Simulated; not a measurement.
# B_i (7-fold void) in B (R-3m), charge 0, part 2 of 2

Aim: the structure, spin and electronic states of B_i (7-fold void) in B (R-3m) with charge 0. The model is a cell of 96 host atoms with 1 B put in.

Plane-wave PAW DFT, PBEsol; relaxation and single points of a defect supercell.

So far. Step 2 (Relaxing the atoms, PBEsol): Among the atoms that came to bonding distance: B8–B97 1.76 Å (from 1.94); B13–B97 1.81 Å (from 2.01); B15–B97 1.81 Å (from 2.01).

## 3. Single point

Level of this step: plane-wave PAW DFT, PBEsol; single point of a neutral defect supercell on the structure relaxed with PBEsol; PAW set soft_1.

Defect states can disperse in a cell of this size, so the energy is taken again at a 2×2×2 shifted mesh, on the relaxed structure. This run also reports how far each state near the gap is spread, and the spin density at the nuclei.

The sampling is now a 2×2×2 shifted mesh.

q0_M1.point/input.yaml

```yaml
crystal:
  checkpoint: "../q0_M1.relax.run"
  host: checkpoint
basis:
  ecutwfc: 420
  xc_grid: 2
hamiltonian:
  xc: pbesol
  pseudopotentials: { kind: paw, paw: { folder: soft_1 }, xc_functional: pbe }
kpoints:
  mp_grid: { grid: [2, 2, 2], shift: [0.5, 0.5, 0.5] }
magnetization:
  spin_polarized: true
  initial_magnetization: 1
  spin_locking: { lock_magnetization: hard }
scf:
  occupations: { method: fermi_dirac, width: 0.01 }
  max_iter: 60
output:
  forces: true
  eigenvalues: true
  charged_corrections:
    epsilon: [10.4, 10.4, 7.74]
    static_epsilon: [10.58, 10.58, 7.78]
    defect_position: [0.207548, 0.207548, 0.350706]
  eigenstates: { localisation: true }
  populations: true
  efg: {}
  band_densities: [{ bands: [v1, v1] }, { bands: [c1, c1] }]
  write_density: true
  write_potential: true
  volumetric_format: npy
checkpoint:
  read: "../q0_M1.relax.run"
  write: "../q0_M1.point.run"
  compress: false
  write_wavefunctions: false
  write_every: 100000
```

Started as:

```
$ dft run input.yaml --threads 4 --pin off --max-ram 7536MiB --backend cpu --events-out ev --progress --plain --runs-dir out
```

Numbers of over 12 decimals in the logs are rounded to 6 here.

Output:

```text
[...]
crystal.checkpoint: the structure is that of <dir>, a `relax` run, at its step 9: its result, under pbesol at a charge of 0 e; 97 atoms read, 0 with a starting moment; crystal.structure_sha256 for this input is
[...]
Crystal: 97 atoms, lattice volume = 686.379 Å³
Basis set: ecut = 420 eV, 13449 PW (Γ), exchange–correlation on 144×144×144 points (8 copies of the dense FFT grid, shifted against one another)
Bands: 243, of which v1, the nominal top of the filled ones, is band 146 counted from 1 (145 counted from 0)
Symmetry: 1 space group operations
[...]
k-points: 4 of 8 (time reversal used)
[...]
Starting moments: Σ|m| = 1 μB on 97 of 97 sites; this step starts from the density that it was given
[...]
SCF iter   8: F=-14804.087266 eV  HF=-14804.087266 eV  |F-HF|=3.68e-9  |Δ(HF+E_count)|=   1.90e-8  Δρ=3.48e-7 (↑3.45e-7 ↓3.48e-7)  dr2=9.19e-9  dr2_m=5.65e-11  M=1.000 μB ∫|m|=1.036 μB  ethr=2.50e-11  ⟨swp⟩=7.0  Hψ=8571  notcnv=0
SCF 1 converged in 8 iterations: F = -14804.087266 eV  dr2 = 9.19e-9
[...]
SCF converged after 8 iterations
Stability checked in part: among states of this total moment the steps that led to this state did not find it unstable. No probe was made; neither looks for a lower state of another moment (fixed_total_moment; see scf.lower_state_search)
Magnetization: 1.0000 μB (146.0000 up, 145.0000 down)
Absolute magnetization: 1.0377 μB (∫|ρ↑−ρ↓|, with the PAW one-centre terms)
[...]
Per-site moments (μB) at R_I (Å): [(0.000852204, 0.686017), (0.00764333, 0.688048), (0.000854087, 0.686170), [... 94 left out ...]
Free energy (F): -14804.087266 eV
[...]
Internal energy: -14804.087214 eV  (E = F + TS)
E sigma→0 (E₀):  -14804.087240 eV
Entropy (-TS):   -0.000052 eV (-0.001 meV/atom)
Fermi energy:    10.536898 (↑ 10.683050, ↓ 10.097642) eV
[...]
--- Forces (eV/Å), atoms counted from 1 ---
  atom   1  B     -0.07500793     0.00180378    -0.07422120
  atom   2  B      0.00077894    -0.17450362    -0.06444242
  [... 5 atoms left out ...]
  atom   8  B     -0.00150375     0.10722015     0.17078726
  [... 1 atom left out ...]
  atom  10  B      0.25673501     0.00348050    -0.03257646
  atom  11  B     -0.26368439     0.00027500    -0.05381296
  [... 1 atom left out ...]
  atom  13  B     -0.11036468     0.08528959     0.03423512
  [... 1 atom left out ...]
  atom  15  B      0.10947041     0.09177090     0.02923395
  [... 10 atoms left out ...]
  atom  26  B      0.08205093    -0.13904776    -0.08123611
  [... 1 atom left out ...]
  atom  28  B     -0.26139429    -0.16088108    -0.01113238
  [... 21 atoms left out ...]
  atom  50  B     -0.07976467    -0.14146263    -0.07610573
  [... 2 atoms left out ...]
  atom  53  B      0.26805025    -0.15474215    -0.00522772
  [... 43 atoms left out ...]
  atom  97  B      0.00366877    -0.16750198     0.06336520
  max |Σ_I F_I| component: 2.57e-5 eV/Å
--- PAW observables at the nuclei: V_zz in 10²¹ V/m², potentials from the cell's mean, atoms counted from 1 ---
  [... 14 lines on atoms farther from the defect left out ...]
  atom   8  B  V_zz =    -0.931265   η = 0.4983   by run symmetry: allowed
            electrostatic potential = -324.273628 V   contact ρ = 481.263829 e/Å³   contact ρ_s (e/Å³): all electrons +0.038376, valence +0.043669
  [... 2 lines on atoms farther from the defect left out ...]
  atom  10  B  V_zz =    +0.406769   η = 0.4599   by run symmetry: allowed
[...]
atom  11  B  V_zz =    +0.415532   η = 0.4572   by run symmetry: allowed
[...]
atom  13  B  V_zz =    -0.521491   η = 0.8593   by run symmetry: allowed
[...]
atom  15  B  V_zz =    -0.521070   η = 0.8529   by run symmetry: allowed
[...]
atom  26  B  V_zz =    -1.490775   η = 0.3515   by run symmetry: allowed
[...]
atom  28  B  V_zz =    -0.586755   η = 0.3624   by run symmetry: allowed
[...]
atom  50  B  V_zz =    -1.491593   η = 0.3470   by run symmetry: allowed
[...]
atom  53  B  V_zz =    -0.586080   η = 0.3677   by run symmetry: allowed
[...]
atom  97  B  V_zz =    -1.593408   η = 0.5759   by run symmetry: allowed
[...]
--- Band table (eV; the first three rows and the last of 8) ---
[...]
[... further k-points left out ...]
--- Löwdin populations: 97 sites ---
  site symbol       q [e]    m [muB]
     0      B      3.0339     0.0016
     1      B      3.0233     0.0193
  [... 5 atoms left out ...]
     7      B      2.9315     0.0100
  [... 1 atom left out ...]
     9      B      2.9264     0.0097
    10      B      2.9252     0.0095
  [... 1 atom left out ...]
    12      B      3.0084     0.0086
  [... 1 atom left out ...]
    14      B      3.0080     0.0083
  [... 10 atoms left out ...]
    25      B      3.0312     0.0185
  [... 1 atom left out ...]
    27      B      2.9578     0.0176
  [... 21 atoms left out ...]
    49      B      3.0310     0.0183
  [... 2 atoms left out ...]
    52      B      2.9575     0.0172
  [... 43 atoms left out ...]
    96      B      2.9539     0.1167
  spilling = 0.006321 (of n_electrons = 291.000000)
--- Band densities, each state counted as filled ---
  window                                       electrons  max residual (eV)  cut levels
  bands: [v1, v1]                    1.000000 + 1.000000             6.7e-5           0
  bands: [c1, c1]                    1.000000 + 1.000000             4.7e-5           0
```

Elapsed: 2.5 min, on 4 threads of Arm Neoverse V1, shared host; peak memory 3.8 GiB.

Under PBEsol at a 2×2×2 shifted mesh the largest force component on this structure is 0.27 eV/Å, so it isn't at rest in these settings.

From eigenstates.tsv, first k-point; energies on the run's zero. The participation number counts the atoms that a state is spread over, of 97; bands count from 0.

| spin | band | energy (eV) | occupation | participation | largest share on | share |
| --- | --- | --- | --- | --- | --- | --- |
| down | 139 | 8.393 | 1.00 | 34.0 | B64 | 0.05 |
| down | 140 | 8.411 | 1.00 | 40.2 | B74 | 0.06 |
| down | 141 | 8.468 | 1.00 | 40.5 | B40 | 0.05 |
| down | 142 | 9.065 | 1.00 | 74.7 | B82 | 0.02 |
| down | 143 | 9.341 | 1.00 | 68.9 | B94 | 0.02 |
| down | 144 | 9.616 | 1.00 | 24.4 | B97 | 0.17 |
| down | 145 | 10.464 | 0.00 | 53.8 | B97 | 0.07 |
| down | 146 | 10.779 | 0.00 | 85.0 | B97 | 0.02 |
| down | 147 | 10.810 | 0.00 | 76.5 | B79 | 0.02 |
| down | 148 | 10.850 | 0.00 | 81.0 | B12 | 0.02 |
| down | 149 | 11.026 | 0.00 | 86.5 | B95 | 0.02 |
| up | 140 | 8.399 | 1.00 | 39.9 | B74 | 0.06 |
| up | 141 | 8.460 | 1.00 | 40.4 | B40 | 0.05 |
| up | 142 | 9.049 | 1.00 | 73.5 | B82 | 0.02 |
| up | 143 | 9.328 | 1.00 | 67.9 | B94 | 0.02 |
| up | 144 | 9.551 | 1.00 | 24.6 | B97 | 0.17 |
| up | 145 | 10.339 | 1.00 | 48.7 | B97 | 0.08 |
| up | 146 | 10.749 | 0.00 | 81.3 | B97 | 0.02 |
| up | 147 | 10.798 | 0.00 | 78.4 | B79 | 0.02 |
| up | 148 | 10.821 | 0.00 | 84.5 | B2 | 0.02 |
| up | 149 | 11.005 | 0.00 | 85.4 | B95 | 0.02 |
| up | 150 | 11.027 | 0.00 | 73.5 | B83 | 0.03 |

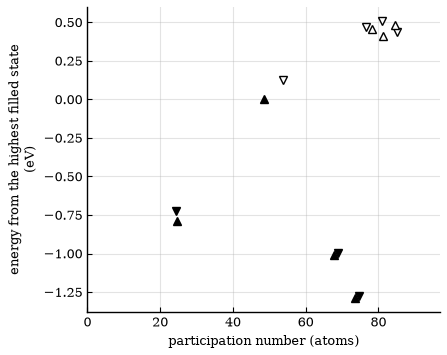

States next to the filling edge at the first k-point: energy against spread. Filled marks are occupied, open marks empty; triangles up and down are the spins.

Löwdin populations of the atoms near the centre, and their excess over far atoms of the same element, which can also hold differences between inequivalent host sites (the log counts sites from 0):

| atom | distance from the centre (Å) | electrons | excess |
| --- | --- | --- | --- |
| B97 | 0.47 | 2.954 | -0.030 |
| B8 | 1.74 | 2.931 | -0.052 |
| B10 | 1.85 | 2.926 | -0.057 |
| B11 | 1.86 | 2.925 | -0.059 |
| B13 | 2.04 | 3.008 | 0.025 |
| B15 | 2.05 | 3.008 | 0.024 |
| B53 | 2.07 | 2.957 | -0.026 |
| B28 | 2.07 | 2.958 | -0.026 |

The largest moments in the atoms' spheres: B97 0.06, B12 0.05, B21 0.02, B19 0.02, B32 0.02, B56 0.02 μB.

Contact couplings A = (2/3) μ0 ge μB gN μN ρs / (2S h), for each element's most abundant magnetic isotope:

| atom | isotope | distance from the centre (Å) | contact spin density (e/Å³) | A (MHz) |
| --- | --- | --- | --- | --- |
| B12 | 11B | 2.63 | 0.623 | 132.3 |
| B97 | 11B | 0.47 | 0.254 | 53.9 |
| B32 | 11B | 3.47 | 0.159 | 33.8 |
| B56 | 11B | 3.47 | 0.158 | 33.5 |
| B72 | 11B | 3.74 | 0.0822 | 17.5 |
| B48 | 11B | 3.74 | 0.0821 | 17.5 |
| B9 | 11B | 2.60 | 0.0664 | 14.1 |
| B7 | 11B | 2.60 | 0.0658 | 14.0 |
| B19 | 11B | 2.91 | 0.0633 | 13.4 |
| B21 | 11B | 2.92 | 0.0614 | 13.1 |

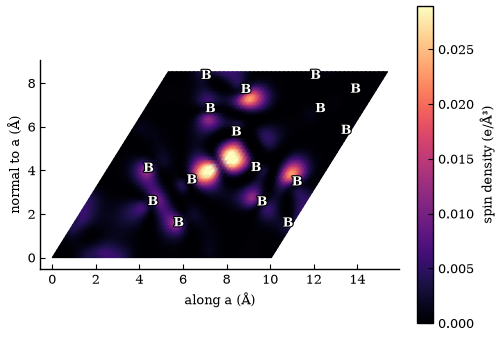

Spin density in the ab plane at fractional z = 0.351, through the centre, with atoms of B within 0.45 Å of it.

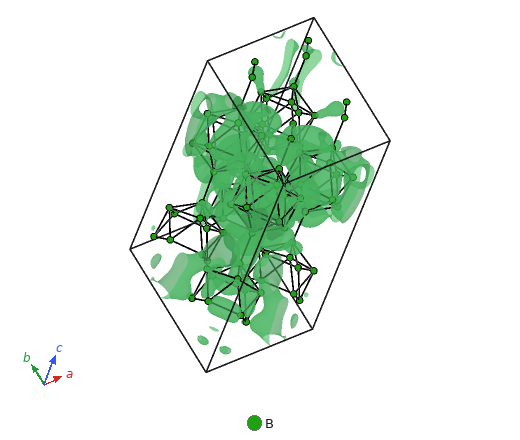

Surface of spin density = 0.0023 e/Å³, which holds about 70 % of the integral of its size.

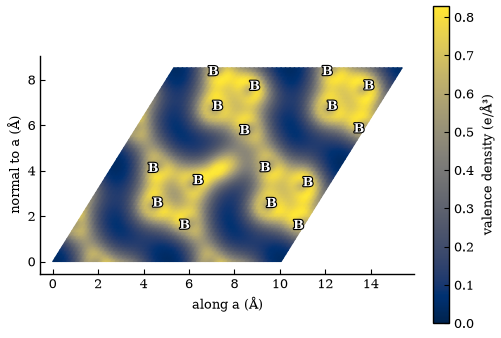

Valence density in the ab plane at fractional z = 0.351, through the centre, with atoms of B within 0.45 Å of it. It is the smooth field of the valence electrons, not physical close to the nuclei.

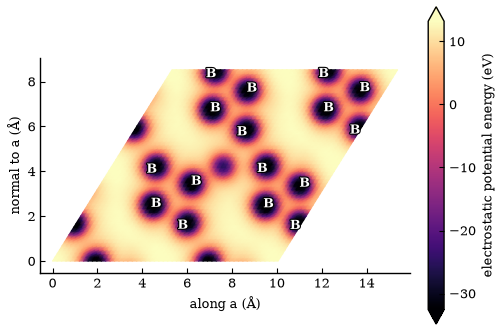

Electrostatic potential energy in the ab plane at fractional z = 0.351, through the centre, with atoms of B within 0.45 Å of it. With pseudopotentials it is smooth inside the atoms' cores, unlike the true potential.

From the caveats of place-levels on the PBEsol run of this state at a 2×2×2 shifted mesh, each cut to its opening words:

- charge 0 (1 μB): its sublattices stand up to 0.0045 Å off the host's, which by the two runs' forces adds about -0.04 eV to its energy against the host's, and moves the band [...]
- charge 0 (1 μB): its displacements don't fall off away from the defect: farther atoms stand 0.016 Å off the host's places
- charge 0 (1 μB): its moments are held at its close (magnetization.spin_locking), by a field of 0.073 eV a Bohr magneton, and its energy and levels are of the state that this [...]

## 4. Outcome

| Item | Value |
| --- | --- |
| charge | 0 |
| total moment | 1.00 μB, locked in the input |
| energy gained in the first finished relaxation of this state as set up | 3.46 eV, from the start as set up |
| largest displacement from the places given at the start | 0.47 Å |
| neighbours of B97 | B 1.73, B 1.73, B 1.76, B 1.81, B 1.81, B 1.94, B 1.94 Å |
| states at the filling edge | highest filled above lowest empty |

What this shows: At charge 0 the cell relaxes by 3.46 eV from its start (a figure that depends in part on that start) in its first finished relaxation; after the last one (PBEsol) atoms stand up to 0.47 Å from the places given at the start. place-levels (PBEsol) holds charge 0 at 1 μB. The energy fell by 3.462 eV from the randomly displaced start; against the sites as typed, B97 ends farthest off, by 0.47 Å, once the mean shift is taken out. Under PBEsol at a 2×2×2 shifted mesh, the highest filled level lies above the lowest empty one, over k-points or spin channels, under a smearing of 0.01 eV. What this leaves open: PBEsol makes the gap too small and tends to spread out bound carriers; force components of up to 0.27 eV/Å remain in a run at the final settings.

[Logs are printed without paths, hosts, clocks, repeated set-up lines and the standing remarks that a program may print on its own settings, such as how far it seeks lower states.]

[Hosts, paths, dates, database ids (printed as entryN), source tags and the programs' standing remarks are cut or masked in the printed files.]

[A defect's name tells the site on which it was built; relaxed atoms can leave that site.]

[For some hosts the program warned that the k-mesh of the response run may be too coarse for force constants and the static dielectric constant; such warnings are not shown here.]
